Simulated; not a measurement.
# Na_Al in AlN (F-43m), charge +1

Wanted: the geometry of Na_Al at charge +1 in AlN (F-43m), and the states that it brings. We take a cell of 54 host atoms with 1 Al taken out and 1 Na put in.

Calculated with an electronic-structure code; plane-wave PAW DFT, r2SCAN; relaxation and single points of a defect supercell at fixed charge in a uniform background.

## 1. The starting structure

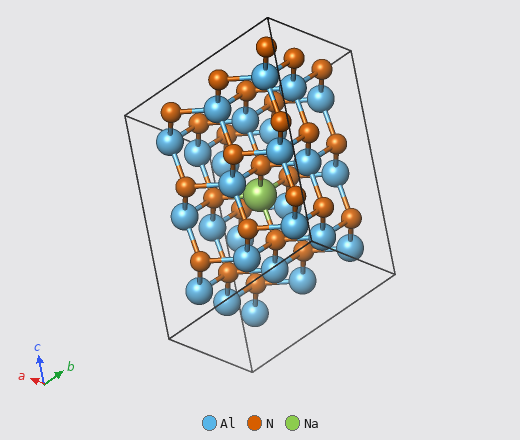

Start, viewed slightly off an axis; aluminium blue, nitrogen orange, sodium green.

The cell holds 54 atoms: 26 Al, 27 N and 1 Na. Its edges and angles: a = 9.269 Å, b = 9.269 Å, c = 9.269 Å, α = 60.0°, β = 60.0°, γ = 60.0°. It derives from AlN (space group F-43m). Nearest the centre at fractional (0.333, 0.667, 0.667): Na35 at 0.00 Å, N34 at 1.89 Å, N30 at 1.89 Å, N18 at 1.89 Å, N36 at 1.89 Å, Al23 at 3.09 Å, Al31 at 3.09 Å, Al5 at 3.09 Å. The cell carries charge +1.

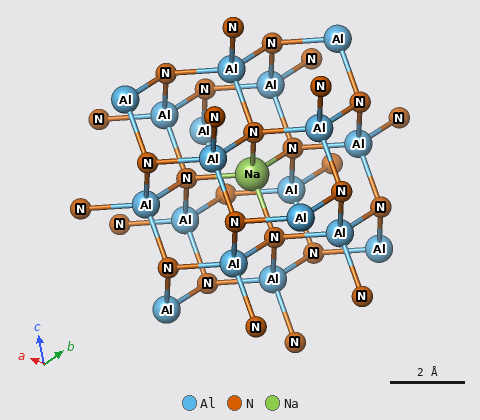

The atoms within 5 Å of the centre.

Structure file:

```xyz
54
Lattice="0.0000 6.5542 6.5542 6.5542 0.0000 6.5542 6.5542 6.5542 0.0000" Properties=species:S:1:pos:R:3 pbc="T T T"
Al    0.0000    0.0000    0.0000
N     1.0924    1.0924    1.0924
Al    2.1847    2.1847    0.0000
N     3.2771    3.2771    1.0924
Al    4.3695    4.3695    0.0000
N     5.4618    5.4618    1.0924
Al    2.1847    0.0000    2.1847
N     3.2771    1.0924    3.2771
Al    4.3695    2.1847    2.1847
N     5.4618    3.2771    3.2771
Al    6.5542    4.3695    2.1847
N     7.6466    5.4618    3.2771
Al    4.3695    0.0000    4.3695
N     5.4618    1.0924    5.4618
Al    6.5542    2.1847    4.3695
N     7.6466    3.2771    5.4618
Al    8.7389    4.3695    4.3695
N     9.8313    5.4618    5.4618
Al    0.0000    2.1847    2.1847
N     1.0924    3.2771    3.2771
Al    2.1847    4.3695    2.1847
N     3.2771    5.4618    3.2771
Al    4.3695    6.5542    2.1847
N     5.4618    7.6466    3.2771
Al    2.1847    2.1847    4.3695
N     3.2771    3.2771    5.4618
Al    4.3695    4.3695    4.3695
N     5.4618    5.4618    5.4618
Al    6.5542    6.5542    4.3695
N     7.6466    7.6466    5.4618
Al    4.3695    2.1847    6.5542
N     5.4618    3.2771    7.6466
Al    6.5542    4.3695    6.5542
N     7.6466    5.4618    7.6466
Na    8.7389    6.5542    6.5542
N     9.8313    7.6466    7.6466
Al    0.0000    4.3695    4.3695
N     1.0924    5.4618    5.4618
Al    2.1847    6.5542    4.3695
N     3.2771    7.6466    5.4618
Al    4.3695    8.7389    4.3695
N     5.4618    9.8313    5.4618
Al    2.1847    4.3695    6.5542
N     3.2771    5.4618    7.6466
Al    4.3695    6.5542    6.5542
N     5.4618    7.6466    7.6466
Al    6.5542    8.7389    6.5542
N     7.6466    9.8313    7.6466
Al    4.3695    4.3695    8.7389
N     5.4618    5.4618    9.8313
Al    6.5542    6.5542    8.7389
N     7.6466    7.6466    9.8313
Al    8.7389    8.7389    8.7389
N     9.8313    9.8313    9.8313
```

Screening for the image-charge correction: ε∞ = 4.64, ε0 = 8.51, computed on the host (DFPT, PBEsol, on the r2SCAN cell), and a cell off the functional's own equilibrium shifts the ionic part.

The cell's shortest repeat is 9.3 Å.

The total moment is held at 3 μB.

## 2. Relaxation, r2SCAN

Each atom starts 0.05 Å or so off its site in a random direction: a symmetric start keeps its symmetry, and would miss off-centre moves and Jahn–Teller distortions. Forces are taken at one point at (¼, ¼, ¼). The cell holds 1 electron fewer than the neutral one, with a uniform background that keeps it neutral on the whole. The moment is locked at 3 μB to get this spin state; other moments, where tried, are runs of their own.

Input file qp1_M3.relax/input.yaml:

```yaml
crystal:
  lattice:
    - [0.0, 6.55418986, 6.55418986]
    - [6.55418986, 0.0, 6.55418986]
    - [6.55418986, 6.55418986, 0.0]
  atoms:
    - { symbol: Al, position: [0.0, 0.0, 0.0] }
    - { symbol: "N", position: [0.08333333, 0.08333333, 0.08333333] }
    - { symbol: Al, position: [0.0, 0.0, 0.33333333] }
    - { symbol: "N", position: [0.08333333, 0.08333333, 0.41666667] }
    - { symbol: Al, position: [0.0, 0.0, 0.66666667] }
    - { symbol: "N", position: [0.08333333, 0.08333333, 0.75] }
    - { symbol: Al, position: [0.0, 0.33333333, 0.0] }
    - { symbol: "N", position: [0.08333333, 0.41666667, 0.08333333] }
    - { symbol: Al, position: [0.0, 0.33333333, 0.33333333] }
    - { symbol: "N", position: [0.08333333, 0.41666667, 0.41666667] }
    - { symbol: Al, position: [0.0, 0.33333333, 0.66666667] }
    - { symbol: "N", position: [0.08333333, 0.41666667, 0.75] }
    - { symbol: Al, position: [0.0, 0.66666667, 0.0] }
    - { symbol: "N", position: [0.08333333, 0.75, 0.08333333] }
    - { symbol: Al, position: [0.0, 0.66666667, 0.33333333] }
    - { symbol: "N", position: [0.08333333, 0.75, 0.41666667] }
    - { symbol: Al, position: [0.0, 0.66666667, 0.66666667] }
    - { symbol: "N", position: [0.08333333, 0.75, 0.75] }
    - { symbol: Al, position: [0.33333333, 0.0, 0.0] }
    - { symbol: "N", position: [0.41666667, 0.08333333, 0.08333333] }
    - { symbol: Al, position: [0.33333333, 0.0, 0.33333333] }
    - { symbol: "N", position: [0.41666667, 0.08333333, 0.41666667] }
    - { symbol: Al, position: [0.33333333, 0.0, 0.66666667] }
    - { symbol: "N", position: [0.41666667, 0.08333333, 0.75] }
    - { symbol: Al, position: [0.33333333, 0.33333333, 0.0] }
    - { symbol: "N", position: [0.41666667, 0.41666667, 0.08333333] }
    - { symbol: Al, position: [0.33333333, 0.33333333, 0.33333333] }
    - { symbol: "N", position: [0.41666667, 0.41666667, 0.41666667] }
    - { symbol: Al, position: [0.33333333, 0.33333333, 0.66666667] }
    - { symbol: "N", position: [0.41666667, 0.41666667, 0.75] }
    - { symbol: Al, position: [0.33333333, 0.66666667, 0.0] }
    - { symbol: "N", position: [0.41666667, 0.75, 0.08333333] }
    - { symbol: Al, position: [0.33333333, 0.66666667, 0.33333333] }
    - { symbol: "N", position: [0.41666667, 0.75, 0.41666667] }
    - { symbol: Na, position: [0.33333333, 0.66666667, 0.66666667] }
    - { symbol: "N", position: [0.41666667, 0.75, 0.75] }
    - { symbol: Al, position: [0.66666667, 0.0, 0.0] }
    - { symbol: "N", position: [0.75, 0.08333333, 0.08333333] }
    - { symbol: Al, position: [0.66666667, 0.0, 0.33333333] }
    - { symbol: "N", position: [0.75, 0.08333333, 0.41666667] }
    - { symbol: Al, position: [0.66666667, 0.0, 0.66666667] }
    - { symbol: "N", position: [0.75, 0.08333333, 0.75] }
    - { symbol: Al, position: [0.66666667, 0.33333333, 0.0] }
    - { symbol: "N", position: [0.75, 0.41666667, 0.08333333] }
    - { symbol: Al, position: [0.66666667, 0.33333333, 0.33333333] }
    - { symbol: "N", position: [0.75, 0.41666667, 0.41666667] }
    - { symbol: Al, position: [0.66666667, 0.33333333, 0.66666667] }
    - { symbol: "N", position: [0.75, 0.41666667, 0.75] }
    - { symbol: Al, position: [0.66666667, 0.66666667, 0.0] }
    - { symbol: "N", position: [0.75, 0.75, 0.08333333] }
    - { symbol: Al, position: [0.66666667, 0.66666667, 0.33333333] }
    - { symbol: "N", position: [0.75, 0.75, 0.41666667] }
    - { symbol: Al, position: [0.66666667, 0.66666667, 0.66666667] }
    - { symbol: "N", position: [0.75, 0.75, 0.75] }
  host:
    repeats: [3, 3, 3]
    atoms:
      - { symbol: Al, position: [0.0, 0.0, 0.0] }
      - { symbol: "N", position: [0.25, 0.25, 0.25] }
total_charge: 1
basis:
  ecutwfc: 500
  xc_grid: 2
hamiltonian:
  xc: r2scan
  pseudopotentials: { kind: paw, paw: { folder: soft_1 } }
kpoints:
  mp_grid: { grid: [1, 1, 1], shift: [0.25, 0.25, 0.25] }
magnetization:
  spin_polarized: true
  initial_magnetization: 3
  spin_locking: { lock_magnetization: hard }
scf:
  occupations: { method: fixed }
  max_iter: 60
output:
  forces: true
  charged_corrections:
    epsilon: 4.64
    static_epsilon: 8.51
    defect_position: [0.333333, 0.666667, 0.666667]
relax:
  f_tol: 0.02
  max_steps: 80
  random_displacement: { amplitude: 0.05, seed: 440 }
checkpoint:
  write: "../qp1_M3.relax.run"
  compress: false
  write_wavefunctions: true
  write_every: 100000
```

On the command line:

```
$ dft run input.yaml --threads 4 --pin off --max-ram 7536MiB --backend cpu --events-out ev --progress --plain --runs-dir out
```

Numbers of over 12 decimals in the logs are rounded to 6 here.

The program printed:

```text
[... repeated set-up lines and file paths are left out, and long positions are rounded to six places ...]
Warning: This run holds its total moment fixed (magnetization.spin_locking.lock_magnetization: hard) and mixes its density by anderson or broyden (scf.mixing.algorithm, typed or taken by auto). [...]
Engine: dft, aarch64-unknown-linux-gnu
Pseudopotentials: kind: paw
Pseudopotential: Al, paw, valence charge 3, recommended cutoff 500 eV (meta_gga), soft_1/Al.paw
Pseudopotential: N, paw, valence charge 5, recommended cutoff 500 eV (meta_gga), soft_1/N.paw
Pseudopotential: Na, paw, valence charge 9, recommended cutoff 500 eV (meta_gga), soft_1/Na.paw
Functional definition: r2SCAN
  parameter k0 = 0.174
  parameter k1 = 0.065
  parameter a1 = 4.9479
  exchange = r2scan_x(k0 = k0, k1 = k1, a1 = a1)
  correlation = r2scan_c
Crystal: 54 atoms, lattice volume = 563.102 Å³
Basis set: ecut = 500 eV, 14331 PW (Γ), exchange–correlation on 144×144×144 points (8 copies of the dense FFT grid, shifted against one another)
Bands: 166, of which v1, the nominal top of the filled ones, is band 111 counted from 1 (110 counted from 0)
Symmetry: 1 space group operations
k-points: 1
Non-local potential: Al, projectors of the file, l = 0: 2, l = 1: 2, l = 2: 1
Non-local potential: N, projectors of the file, l = 0: 2, l = 1: 2, l = 2: 1
Non-local potential: Na, projectors of the file, l = 0: 3, l = 1: 2, l = 2: 1
PAW form: soft (Blöchl's): semilocal exchange-correlation on the pseudo side does not see the compensation charge
PAW frozen core: Al, regenerated for the run's functional (the file was generated under x = pbe(κ = 0.804, μ = 0.219515), c = pbe(β = 0.066725))
PAW frozen core: N, regenerated for the run's functional (the file was generated under x = pbe(κ = 0.804, μ = 0.219515), c = pbe(β = 0.066725))
PAW frozen core: Na, regenerated for the run's functional (the file was generated under x = pbe(κ = 0.804, μ = 0.219515), c = pbe(β = 0.066725))
PAW one-centre angular grid: Al, 302 points (default); XC on 160 Gauss nodes
PAW one-centre angular grid: N, 302 points (default); XC on 160 Gauss nodes
PAW one-centre angular grid: Na, 302 points (default); XC on 317 of its mesh's 2451 points in the sphere
Initial density: superposition of atomic densities (chi_scale 0.1, normalization cell, long waves kept (reshape's long-wave potential 0.16 eV rms))
Starting moments: Σ|m| = 3 μB on 54 of 54 sites
Initial wavefunctions: pseudopotential atomic-orbital guess
Functional: x = r2scan, c = r2scan; τ floored in thin density (d = 2e-4 eV/Å³)
SCF iter   1: F=—  HF=-26040.262907 eV  |F-HF|=—  |Δ(HF+E_count)|=         —  Δρ=7.16e-2 (↑7.16e-2 ↓6.81e-2)  dr2=1.45e2  dr2_τ=3.64e0  dr2_m=2.73e-1  M=3.000 μB ∫|m|=3.003 μB  β_m=1.20  ethr=3.10e-3  ⟨swp⟩=5.0  Hψ=1068  notcnv=0  defer=100
preconditioner: auto → Resta (q_TF=auto, 2.334 Å⁻¹)  ε∞=3.3  [insulator: Δε(μ)=0.040 eV  Ē_g=14.975 eV  n_scr=112 (ndim 8)  ℏωp=22.8 eV  f_vac=0.000  ε∞_Penn≈3.3]
spin=Collinear: Resta preconditioning applied to the charge; magnetization (m = ρ↑ − ρ↓) channel mixes plain (no charge-response kernel on spin).
SCF iter   2: F=—  HF=-26012.801544 eV  |F-HF|=—  |Δ(HF+E_count)|=    2.75e1  Δρ=4.47e-2 (↑3.67e-2 ↓4.47e-2)  dr2=3.89e1  dr2_τ=5.07e-1  dr2_m=1.21e0  M=3.000 μB ∫|m|=3.576 μB  β_m=1.20  ethr=3.10e-3  ⟨swp⟩=3.0  Hψ=583  notcnv=0  defer=104  κ⁻¹=1.0e0(r=1)
SCF iter   3: F=—  HF=-26008.805421 eV  |F-HF|=—  |Δ(HF+E_count)|=    4.00e0  Δρ=2.23e-2 (↑2.23e-2 ↓2.08e-2)  dr2=8.89e0  dr2_τ=1.12e-1  dr2_m=8.89e-2  M=3.000 μB ∫|m|=3.510 μB  β_m=1.20  ethr=3.10e-3  ⟨swp⟩=2.5  Hψ=578  notcnv=0  defer=104  κ⁻¹=1.8e-1(r=2)
SCF iter   4: F=—  HF=-26009.442261 eV  |F-HF|=—  |Δ(HF+E_count)|=   6.37e-1  Δρ=1.37e-2 (↑1.37e-2 ↓1.33e-2)  dr2=2.22e0  dr2_τ=3.59e-2  dr2_m=1.46e-2  M=3.000 μB ∫|m|=3.470 μB  β_m=1.20  ethr=3.10e-3  ⟨swp⟩=3.0  Hψ=516  notcnv=0  defer=104  κ⁻¹=1.9e-2(r=3)
SCF iter   5: F=—  HF=-26009.745088 eV  |F-HF|=—  |Δ(HF+E_count)|=   3.03e-1  Δρ=7.86e-3 (↑7.68e-3 ↓7.86e-3)  dr2=6.92e-1  dr2_τ=1.07e-2  dr2_m=4.13e-3  M=3.000 μB ∫|m|=3.421 μB  β_m=1.20  ethr=1.01e-3  ⟨swp⟩=2.0  Hψ=295  notcnv=0  defer=106  κ⁻¹=4.3e-3(r=4)
SCF iter   6: F=—  HF=-26009.830653 eV  |F-HF|=—  |Δ(HF+E_count)|=   8.56e-2  Δρ=1.82e-3 (↑1.61e-3 ↓1.82e-3)  dr2=3.16e-2  dr2_τ=9.64e-4  dr2_m=3.60e-3  M=3.000 μB ∫|m|=3.409 μB  β_m=1.20  ethr=3.13e-4  ⟨swp⟩=3.0  Hψ=455  notcnv=0  defer=105  κ⁻¹=6.5e-4(r=5)
SCF iter   7: F=—  HF=-26009.842259 eV  |F-HF|=—  |Δ(HF+E_count)|=   1.16e-2  Δρ=9.29e-4 (↑9.10e-4 ↓9.29e-4)  dr2=1.05e-2  dr2_τ=2.42e-4  dr2_m=3.19e-4  M=3.000 μB ∫|m|=3.411 μB  β_m=1.20  ethr=1.43e-5  ⟨swp⟩=2.0  Hψ=421  notcnv=0  defer=107  κ⁻¹=6.9e-5(r=6)
SCF iter   8: F=—  HF=-26009.845027 eV  |F-HF|=—  |Δ(HF+E_count)|=   2.77e-3  Δρ=4.56e-4 (↑4.19e-4 ↓4.56e-4)  dr2=2.10e-3  dr2_τ=4.18e-5  dr2_m=4.17e-5  M=3.000 μB ∫|m|=3.414 μB  β_m=1.20  ethr=4.75e-6  ⟨swp⟩=2.0  Hψ=436  notcnv=0  defer=107  κ⁻¹=1.3e-5(r=7)
SCF iter   9: F=—  HF=-26009.845444 eV  |F-HF|=—  |Δ(HF+E_count)|=   4.17e-4  Δρ=2.54e-4 (↑2.18e-4 ↓2.54e-4)  dr2=7.10e-4  dr2_τ=1.10e-5  dr2_m=1.50e-5  M=3.000 μB ∫|m|=3.414 μB  β_m=1.20  ethr=9.52e-7  ⟨swp⟩=2.0  Hψ=336  notcnv=0  defer=107  κ⁻¹=4.0e-6(r=8)
[...]
relax step   6: F+E_penalty+E_count = -26014.26188553 eV  Δ(F+E_penalty+E_count) = -1.409e-7 eV  max|allowed force component| = 1.134e-2 eV/Å  Δτ_max = 0.0000 Å  (3 SCF iters, accepted)
NSCF: frozen V_eff on 1 k-points
the band table was solved once a step of the walk had ended and its energy, with any forces and stress, was formed, with the checks that follow a solve (1889 applications of the Hamiltonian). They found nothing against the state; [...]
iter 1 solved again at ethr=1.85e-11 eV; its pass at ethr=3.10e-3 eV (dr2=4.10e-8 eV) is discarded
SCF iter   1: F=—  HF=-26014.261885 eV  |F-HF|=—  |Δ(HF+E_count)|=         —  Δρ=1.93e-6 (↑1.91e-6 ↓1.93e-6)  dr2=4.10e-8  dr2_τ=1.55e-9  dr2_m=2.85e-9  M=3.000 μB ∫|m|=3.378 μB  β_m=1.20  ethr=1.85e-11  ⟨swp⟩=1.0  Hψ=922  notcnv=0
SCF iter   2: F=-26014.261886 eV  HF=-26014.261886 eV  |F-HF|=1.29e-8  |Δ(HF+E_count)|=   2.42e-8  Δρ=1.36e-6 (↑1.26e-6 ↓1.36e-6)  dr2=2.62e-8  dr2_τ=3.87e-10  dr2_m=4.69e-10  M=3.000 μB ∫|m|=3.378 μB  ethr=1.85e-11  ⟨swp⟩=3.0  Hψ=733  notcnv=0
SCF 7 converged in 2 iterations: F = -26014.261886 eV  dr2 = 2.62e-8
NSCF: frozen V_eff on 1 k-points
the band table was solved once a step of the walk had ended and its energy, with any forces and stress, was formed, with the checks that follow a solve (1278 applications of the Hamiltonian). They found nothing against the state; [...]
SCF converged after 2 iterations
Stability not checked: this state was not tested for a lower state beside it, because the mixer in use, unlike msr1, does not test its closes by its own steps (another_mixer; see scf.mixing.algorithm and scf.lower_state_search)
Magnetization: 3.0000 μB (112.0000 up, 109.0000 down)
Absolute magnetization: 3.3836 μB (∫|ρ↑−ρ↓|, with the PAW one-centre terms)
Spin contamination: 0.0306 ħ² per cell (⟨S²⟩ above its minimum at these occupations)
Per-site moments (μB) at R_I (Å): [(6.418895591515016e-6, 0.779182), (-0.000215494, 0.777728), (3.365320883171212e-6, 0.779341), [... 51 left out ...]
Free energy (F): -26014.261886 eV
Harris-Foulkes:  -26014.261886 eV  (|F-HF|=1.29e-8)
Internal energy: -26014.261886 eV  (E = F + TS)
E sigma→0 (E₀):  -26014.261886 eV
Fermi energy:    6.559034 (↑ 6.559034, ↓ 6.555795) eV
--- Per-component energies (eV) ---
  E_band       = 102.363299
  E_kinetic    = 4342.625352
  E_local      = -7122.177460  (includes V_loc(G=0)·N_el)
  E_nonlocal   = 1451.643701
  E_hartree    = 2609.589270
  E_xc         = -2588.399862
  E_vxc        = -3186.374807  (∫ρ·V_xc dr)
  E_paw        = -16158.551116  (= ΣΔE_a)
  E_vpaw       = -774.195929  (= ΣTr[D̂ρ^β])
  E_aug_tail   = -0.000278  (compensation charges beyond the density's cutoff)
  E_vtau       = 171.664247  (kinetic-family band-sum trace: ∫τ·v_τ [+ j·A + Jᵃ·Aᵃ] dr)
  E_ewald      = -8546.604165
  E_core_change = -2.387327  (= ΣΔE_core)
  E_smearing   = -0.000000  (= −TS)
  E_closure    = 0.000000  (closes the sum)
  E_deformation_potential = 17.162384  (in the stress; not in F)
  Σ components = -26014.261886   (vs F -26014.261886, Δ=0.00e0)
--- Forces (eV/Å), atoms counted from 1 ---
  atom   1  Al    -0.00450236    -0.00608789    -0.00351449
  atom   2  N     -0.00576539     0.00782033     0.00776346
  [... 2 atoms left out ...]
  atom   5  Al     0.00125152     0.00453513     0.00831087
  [... 7 atoms left out ...]
  atom  13  Al     0.00124381     0.01093982     0.00136086
  [... 4 atoms left out ...]
  atom  18  N      0.00970760    -0.00157141     0.00123038
  [... 4 atoms left out ...]
  atom  23  Al    -0.00625848     0.00997037    -0.00831427
  [... 6 atoms left out ...]
  atom  30  N     -0.00103135     0.00471774    -0.00195493
  atom  31  Al    -0.00640865    -0.00238445     0.00790373
  [... 2 atoms left out ...]
  atom  34  N      0.00248705    -0.00177220     0.00856309
  atom  35  Na    -0.00656316     0.00164389    -0.00090630
  atom  36  N      0.00955516     0.00166717     0.00811679
  [... 16 atoms left out ...]
  atom  53  Al     0.00993116    -0.00219909    -0.00818263
  [... 1 atom left out ...]
  max |Σ_I F_I| component: 1.84e-2 eV/Å
--- Charged-cell corrections in eV (Makov–Payne, q = +1.000 e, ε = 8.510) ---
  F (periodic)     = -26014.261886  (uncorrected; the corrections below are reported, never added to it)
  E_corr1          = +0.295917  (monopole, q²α_M/2εL)
  F Makov-Payne    = -26013.965969  (F + E_corr1; no measured alignment; for a localised charge, not one spread in a band: unchecked)
  no potential alignment in this run, which stands beside a crystal: run the host's input off dft write-host-input, and read the two finished runs by dft place-levels (neither reads a slab, a wire or a sheet, whose cell leaves a vacuum)
--- Band table (eV) ---
  k-point 0 ↑: bands = ["-45.3005", "-15.8157", "-15.8053", "-15.8052", [... 158 left out ...] "18.2143", "18.5690", "18.7242", "18.7245"]
  k-point 0 ↓: bands = ["-45.2567", "-15.7516", "-15.7418", "-15.7417", [... 158 left out ...] "18.3025", "18.6158", "18.7633", "18.7635"]
--- Relaxed structure (6 steps of the walk, 6 accepted, 0 SCFs on fresh bases) ---
  F+E_penalty+E_count = -26014.26188553 eV   max|allowed force component| = 1.134e-2 eV/Å
  atoms:
    - { symbol: Al, position: [-0.000480, 0.000657, -0.000276] }
    - { symbol: N, position: [0.083419, 0.083929, 0.082939] }
    [... 2 atoms left out ...]
    - { symbol: Al, position: [-0.002841, 0.007124, 0.663988] }
    [... 7 atoms left out ...]
    - { symbol: Al, position: [-0.002853, 0.664970, 0.006124] }
    [... 4 atoms left out ...]
    - { symbol: N, position: [0.045347, 0.763289, 0.762319] }
    [... 4 atoms left out ...]
    - { symbol: Al, position: [0.330895, 0.008756, 0.663869] }
    [... 6 atoms left out ...]
    - { symbol: N, position: [0.429316, 0.379482, 0.762295] }
    - { symbol: Al, position: [0.330855, 0.664841, 0.007765] }
    [... 2 atoms left out ...]
    - { symbol: N, position: [0.429348, 0.763242, 0.378377] }
    - { symbol: Na, position: [0.334065, 0.668372, 0.667206] }
    - { symbol: N, position: [0.430683, 0.764536, 0.763607] }
    [... 16 atoms left out ...]
    - { symbol: Al, position: [0.674835, 0.664825, 0.663792] }
    [... 1 atom left out ...]
```

Run time: 3.2 min. Hardware: 4 threads of Arm Neoverse N1, shared host; peak memory 1.8 GiB; 12 min of CPU time.

[end of part 1 of 2]

[Logs are printed without paths, hosts, clocks, repeated set-up lines and the standing remarks that a program may print on its own settings, such as how far it seeks lower states.]

[Hosts, paths, dates, database ids (printed as entryN), source tags and the programs' standing remarks are cut or masked in the printed files.]

[A defect's name tells the site on which it was built; relaxed atoms can leave that site.]

[For some hosts the program warned that the k-mesh of the response run may be too coarse for force constants and the static dielectric constant; such warnings are not shown here.]
